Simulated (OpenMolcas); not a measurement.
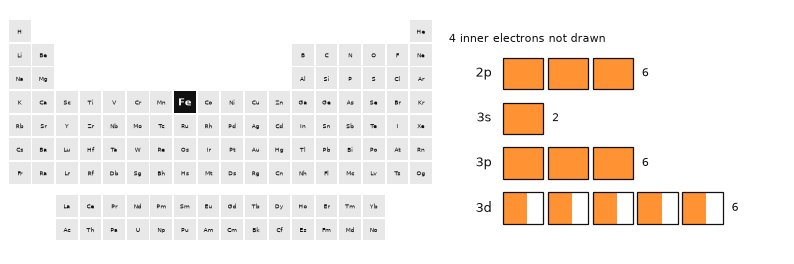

Left, the place of iron in the periodic table; right, the outer shells of the leading configuration of the lowest level: a box for each of the 2l + 1 orbitals, shaded by the share of the shell that is filled, with the electron count at the right.

**Multiconfigurational calculation: Fe²⁺ (part 1 of 2)**

System: Fe²⁺, among 2 point charges of −1 e at 1.86 Å, linear (D∞h), whose field is part of the energies.
Method: state-averaged CASSCF, active space 6 electrons in the shell 3d, basis ANO-RCC-VDZP, DKH2 scalar Hamiltonian, spin-orbit coupling by RASSI with atomic mean-field integrals (OpenMolcas).

## Input file
```
&GATEWAY
Coord
1

Fe 0.0 0.0 0.0
Basis=ANO-RCC-VDZP
Group=XYZ
NoMove
AngMom=0.0 0.0 0.0
AMFI
XField
1 Angstrom 0
0.000000 0.000000 1.860000 -1.000000
&SEWARD
&RASSCF
FileOrb=start.orb
Symmetry=1
Spin=5
nActEl=6 0 0
Inactive=3 6
Ras2=5 0
CIRoot=5 5 1
SDav=5
CIMx=300
Iter=120 100
PrWF=0.3
OrbListing=Nothing
MaxOrb=0
>>> COPY $Project.JobIph JOB001
&RASSCF
FileOrb=start.orb
Symmetry=1
Spin=3
nActEl=6 0 0
Inactive=3 6
Ras2=5 0
CIRoot=45 45 1
SDav=45
CIMx=300
Iter=120 100
PrWF=0.3
OrbListing=Nothing
MaxOrb=0
>>> COPY $Project.JobIph JOB002
&RASSCF
FileOrb=start.orb
Symmetry=1
Spin=1
nActEl=6 0 0
Inactive=3 6
Ras2=5 0
CIRoot=50 50 1
SDav=50
CIMx=300
Iter=120 100
PrWF=0.3
OrbListing=Nothing
MaxOrb=0
>>> COPY $Project.JobIph JOB003
&RASSI
NrOfJobIphs=3 5 45 50
1 2 3 4 5
1 2 3 4 5 6 7 8 9 10 11 12 13 14 15 16 17 18 19 20 21 22 23 24 25 26 27
28 29 30 31 32 33 34 35 36 37 38 39 40 41 42 43 44 45
1 2 3 4 5 6 7 8 9 10 11 12 13 14 15 16 17 18 19 20 21 22 23 24 25 26 27
28 29 30 31 32 33 34 35 36 37 38 39 40 41 42 43 44 45 46 47 48 49 50
IphNames
JOB001
JOB002
JOB003
EJob
SpinOrbit
DIPRint=1.0
SOCoupling=1000.0
Subsets=2
Property=9
'ANGMOM' 1 'ANGMOM' 2 'ANGMOM' 3 'MLTPL  1' 1 'MLTPL  1' 2 'MLTPL  1' 3
'AMFI' 1 'AMFI' 2 'AMFI' 3
SOProperty=3
'ANGMOM' 1 'ANGMOM' 2 'ANGMOM' 3
```

The file start.orb holds starting orbitals from an earlier step. A driver script formed the levels outside the program, from RASSI's spin-orbit matrix and the active-space energies, averaged over the components of each term or state.

Hardware: 1 thread of Arm Neoverse V1, 24 GiB of memory available, shared host.

Launched with:
```bash
OMP_NUM_THREADS=1 MOLCAS_MEM=1689 MOLCAS_PROJECT=a pymolcas a.inp > a.log  # once for each step of the input, in one work folder
```

## The program's output (extracts)
```
--- SEWARD ---
Basis set label: FE.ANO-RCC...5S4P2D1F.

      Electronic valence basis set:
      ------------------
      Associated Effective Charge  26.000000 au
      Associated Actual Charge     26.000000 au
      Nuclear Model: Point charge

      Shell  nPrim  nBasis  Cartesian Spherical Contaminant
         s      21       5        X
         p      15       4        X
         d      10       2                 X
         f       6       1                 X
                  Relativistic Douglas-Kroll-Hess integrals:
                    - DKH order of Hamiltonian: 2
                    - DKH order of Properties : 0
                  Atomic mean-field integrals
--- RASSCF ---
Wave function specifications:
      -----------------------------

      Number of closed shell electrons          18
      Number of electrons in active shells       6
      Max number of holes in RAS1 space          0
      Max nr of electrons in RAS3 space          0
      Number of inactive orbitals                9
      Number of active orbitals                  5
      Number of secondary orbitals              20
      Spin quantum number                      2.0
      State symmetry                             1
Orbital specifications:
      -----------------------

      Symmetry species                           1   2
                                                ag  au
      Frozen orbitals                            0   0
      Inactive orbitals                          3   6
      Active orbitals                            5   0
      RAS1 orbitals                              0   0
      RAS2 orbitals                              5   0
      RAS3 orbitals                              0   0
      Secondary orbitals                         7  13
      Deleted orbitals                           0   0
      Number of basis functions                 15  19
      Number of CSFs                             5
      Number of root(s) required                 5
      Iter CI   SX   CI       RASSCF       Energy    max ROT     max BLB   max BLB  Level Ln srch  Step   QN
          iter iter root      energy       change     param      element    value   shift minimum  type update
 Nr of preliminary CI iterations:   1
      Total energies have been shifted. Add                -1000.00 au
        1   1    6    0  -271.61263863    0.00E+00  -9.92E-02    6  13 1  1.98E-01*  0.07   0.00    SX    NO
        2   1    6    0  -271.64281770   -3.02E-02*  5.27E-02    5  11 2  1.72E-01*  0.26   0.00    SX    NO
        3   1    6    0  -271.65500730   -1.22E-02* -3.68E-02    6  12 2 -1.05E-01*  0.11   0.00    SX    NO
        4   1    6    0  -271.65865934   -3.65E-03* -2.76E-02    5  11 2  7.74E-02*  0.21   0.00    SX    NO
        5   1    6    0  -271.66120508   -2.55E-03*  1.08E-02    6  12 2 -5.74E-02*  0.13   0.59    LS   YES
        6   1    5    0  -271.66381660   -2.61E-03* -3.10E-03    6  12 2 -4.58E-03*  0.16   1.05    QN   YES
        7   1    5    0  -271.66383926   -2.27E-05*  2.15E-03    6   9 1  8.33E-04*  0.16   1.36    QN   YES
        8   1    4    0  -271.66384256   -3.30E-06* -3.27E-04    6  13 1 -2.48E-04*  0.16   1.12    QN   YES
        9   1    4    0  -271.66384266   -1.02E-07*  2.60E-05    6  12 2  5.39E-05   0.16   1.11    QN   YES
       10   1    3    0  -271.66384267   -2.21E-09  -2.91E-06    6  13 1 -4.89E-06   0.16   1.08    QN   YES
      Convergence after 10 iterations
       11   1    3    0  -271.66384267   -3.59E-11  -2.91E-06    4  11 1  5.12E-07   0.16   1.08    QN   YES
      Natural orbitals and occupation numbers for root  1
      sym 1:   1.000000   1.000000   1.000000   1.000000   2.000000
      Natural orbitals and occupation numbers for root  2
      sym 1:   2.000000   1.000000   1.000000   1.000000   1.000000
      Natural orbitals and occupation numbers for root  3
      sym 1:   1.000000   2.000000   1.000000   1.000000   1.000000
::    RASSCF root number  1 Total energy:  -1271.68230075
::    RASSCF root number  2 Total energy:  -1271.68230075
::    RASSCF root number  3 Total energy:  -1271.65584156
::    RASSCF root number  4 Total energy:  -1271.65584156
::    RASSCF root number  5 Total energy:  -1271.64292871
--- RASSCF ---
Wave function specifications:
      -----------------------------

      Number of closed shell electrons          18
      Number of electrons in active shells       6
      Max number of holes in RAS1 space          0
      Max nr of electrons in RAS3 space          0
      Number of inactive orbitals                9
      Number of active orbitals                  5
      Number of secondary orbitals              20
      Spin quantum number                      1.0
      State symmetry                             1
Orbital specifications:
      -----------------------

      Symmetry species                           1   2
                                                ag  au
      Frozen orbitals                            0   0
      Inactive orbitals                          3   6
      Active orbitals                            5   0
      RAS1 orbitals                              0   0
      RAS2 orbitals                              5   0
      RAS3 orbitals                              0   0
      Secondary orbitals                         7  13
      Deleted orbitals                           0   0
      Number of basis functions                 15  19
      Number of CSFs                            45
      Number of root(s) required                45
      Iter CI   SX   CI       RASSCF       Energy    max ROT     max BLB   max BLB  Level Ln srch  Step   QN
          iter iter root      energy       change     param      element    value   shift minimum  type update
 Nr of preliminary CI iterations:   1
      Total energies have been shifted. Add                -1000.00 au
        1   1    5    0  -271.50932480    0.00E+00   1.13E-02    6  13 1 -1.98E-02*  0.16   0.00    SX    NO
        2   1    6    0  -271.50988359   -5.59E-04*  6.38E-03    6  12 2 -2.29E-02*  0.13   0.00    SX    NO
        3   1    6    0  -271.51000949   -1.26E-04*  5.28E-03    5  10 2  1.34E-02*  0.15   0.00    SX    NO
        4   1    6    0  -271.51008087   -7.14E-05*  4.13E-03    6  12 2 -1.15E-02*  0.14   0.00    SX    NO
        5   1    6    0  -271.51012160   -4.07E-05*  1.81E-03    4  11 2  8.75E-03*  0.15   0.56    LS   YES
        6   1    4    0  -271.51018873   -6.71E-05*  3.26E-04    6   9 1  1.92E-04*  0.14   1.01    QN   YES
        7   1    4    0  -271.51018888   -1.42E-07*  2.26E-04    6   9 1  8.27E-05   0.14   1.69    LS   YES
        8   1    4    0  -271.51018891   -2.85E-08* -2.67E-05    5  12 1  4.74E-05   0.14   1.00    QN   YES
        9   1    3    0  -271.51018891   -4.48E-09   6.01E-06    5  10 2  9.09E-06   0.14   1.15    QN   YES
      Convergence after  9 iterations
       10   1    3    0  -271.51018891   -1.51E-10   6.01E-06    4  11 2  1.76E-06   0.14   1.15    QN   YES
      Natural orbitals and occupation numbers for root  1
      sym 1:   1.449267   1.296954   0.507557   1.296954   1.449267
      Natural orbitals and occupation numbers for root  2
      sym 1:   1.449267   1.296954   0.507557   1.296954   1.449267
      Natural orbitals and occupation numbers for root  3
      sym 1:   1.391831   1.262195   0.691948   1.262195   1.391831
::    RASSCF root number  1 Total energy:  -1271.57598492
::    RASSCF root number  2 Total energy:  -1271.57598492
::    RASSCF root number  3 Total energy:  -1271.57497513
::    RASSCF root number  4 Total energy:  -1271.57430367
::    RASSCF root number  5 Total energy:  -1271.57430367
::    RASSCF root number  6 Total energy:  -1271.57379777
::    RASSCF root number  7 Total energy:  -1271.57379777
::    RASSCF root number  8 Total energy:  -1271.56950140
::    RASSCF root number  9 Total energy:  -1271.56950140
::    RASSCF root number 10 Total energy:  -1271.56154933
::    RASSCF root number 11 Total energy:  -1271.55877403
::    RASSCF root number 12 Total energy:  -1271.55877403
::    RASSCF root number 13 Total energy:  -1271.55696437
::    RASSCF root number 14 Total energy:  -1271.55696437
::    RASSCF root number 15 Total energy:  -1271.55285676
::    RASSCF root number 16 Total energy:  -1271.55285676
::    RASSCF root number 17 Total energy:  -1271.55130101
::    RASSCF root number 18 Total energy:  -1271.55130101
::    RASSCF root number 19 Total energy:  -1271.54477954
::    RASSCF root number 20 Total energy:  -1271.54477954
::    RASSCF root number 21 Total energy:  -1271.54316184
::    RASSCF root number 22 Total energy:  -1271.54149754
::    RASSCF root number 23 Total energy:  -1271.53883548
::    RASSCF root number 24 Total energy:  -1271.53883548
::    RASSCF root number 25 Total energy:  -1271.53713496
::    RASSCF root number 26 Total energy:  -1271.53713496
::    RASSCF root number 27 Total energy:  -1271.53254579
::    RASSCF root number 28 Total energy:  -1271.53254579
::    RASSCF root number 29 Total energy:  -1271.52889705
::    RASSCF root number 30 Total energy:  -1271.52889705
--- RASSCF ---
Wave function specifications:
      -----------------------------

      Number of closed shell electrons          18
      Number of electrons in active shells       6
      Max number of holes in RAS1 space          0
      Max nr of electrons in RAS3 space          0
      Number of inactive orbitals                9
      Number of active orbitals                  5
      Number of secondary orbitals              20
      Spin quantum number                      0.0
      State symmetry                             1
Orbital specifications:
      -----------------------

      Symmetry species                           1   2
                                                ag  au
      Frozen orbitals                            0   0
      Inactive orbitals                          3   6
      Active orbitals                            5   0
      RAS1 orbitals                              0   0
      RAS2 orbitals                              5   0
      RAS3 orbitals                              0   0
      Secondary orbitals                         7  13
      Deleted orbitals                           0   0
      Number of basis functions                 15  19
      Number of CSFs                            50
      Number of root(s) required                50
      Iter CI   SX   CI       RASSCF       Energy    max ROT     max BLB   max BLB  Level Ln srch  Step   QN
          iter iter root      energy       change     param      element    value   shift minimum  type update
 Nr of preliminary CI iterations:   1
      Total energies have been shifted. Add                -1000.00 au
        1   1    5    0  -271.43379298    0.00E+00   5.62E-03    5  12 1 -9.77E-03*  0.14   0.00    SX    NO
        2   1    6    0  -271.43392649   -1.34E-04* -3.36E-03    6  12 2 -1.16E-02*  0.13   0.00    SX    NO
        3   1    6    0  -271.43395780   -3.13E-05* -2.81E-03    6  12 2  7.02E-03*  0.13   0.00    SX    NO
        4   1    6    0  -271.43397599   -1.82E-05*  2.26E-03    6  12 2 -6.15E-03*  0.13   0.00    SX    NO
        5   1    5    0  -271.43398711   -1.11E-05*  1.00E-03    6  12 2  4.80E-03*  0.13   0.55    LS   YES
        6   1    4    0  -271.43400748   -2.04E-05*  1.69E-04    6   9 1  9.93E-05   0.13   1.00    QN   YES
        7   1    4    0  -271.43400752   -4.02E-08*  1.41E-04    6   9 1  4.48E-05   0.13   1.79    QN   YES
        8   1    3    0  -271.43400753   -1.04E-08*  1.90E-06    4  10 2  4.63E-06   0.13   1.01    QN   YES
        9   1    2    0  -271.43400753   -2.61E-11  -3.20E-07    5  11 2  1.07E-06   0.13   1.24    QN   YES
      Convergence after  9 iterations
       10   1    2    0  -271.43400753   -6.82E-13  -3.20E-07    4  10 2 -4.05E-08   0.13   1.24    QN   YES
      Natural orbitals and occupation numbers for root  1
      sym 1:   1.519072   1.041419   0.879018   1.041419   1.519072
      Natural orbitals and occupation numbers for root  2
      sym 1:   1.507955   1.086712   0.886537   1.567982   0.950814
      Natural orbitals and occupation numbers for root  3
      sym 1:   1.507955   0.950814   0.886537   1.567982   1.086712
::    RASSCF root number  1 Total energy:  -1271.52964247
::    RASSCF root number  2 Total energy:  -1271.52860600
::    RASSCF root number  3 Total energy:  -1271.52860600
::    RASSCF root number  4 Total energy:  -1271.52597173
::    RASSCF root number  5 Total energy:  -1271.52597173
::    RASSCF root number  6 Total energy:  -1271.52204624
::    RASSCF root number  7 Total energy:  -1271.52204624
::    RASSCF root number  8 Total energy:  -1271.51685516
::    RASSCF root number  9 Total energy:  -1271.51685516
::    RASSCF root number 10 Total energy:  -1271.51530969
::    RASSCF root number 11 Total energy:  -1271.51530969
::    RASSCF root number 12 Total energy:  -1271.50666922
::    RASSCF root number 13 Total energy:  -1271.50666922
::    RASSCF root number 14 Total energy:  -1271.50643927
::    RASSCF root number 15 Total energy:  -1271.50643927
::    RASSCF root number 16 Total energy:  -1271.50535233
::    RASSCF root number 17 Total energy:  -1271.50535233
::    RASSCF root number 18 Total energy:  -1271.50522714
::    RASSCF root number 19 Total energy:  -1271.50515038
::    RASSCF root number 20 Total energy:  -1271.50515038
::    RASSCF root number 21 Total energy:  -1271.49375802
::    RASSCF root number 22 Total energy:  -1271.49375802
::    RASSCF root number 23 Total energy:  -1271.49177728
::    RASSCF root number 24 Total energy:  -1271.47484933
::    RASSCF root number 25 Total energy:  -1271.47484933
::    RASSCF root number 26 Total energy:  -1271.46707720
::    RASSCF root number 27 Total energy:  -1271.46707720
::    RASSCF root number 28 Total energy:  -1271.46008329
::    RASSCF root number 29 Total energy:  -1271.45220833
::    RASSCF root number 30 Total energy:  -1271.44373986
```

(Continued in part 2.) Outcome of the run: converged.

The OpenMolcas run behind this needed 25 s of wall time on one thread of Arm Neoverse V1. The machine was shared with other jobs.
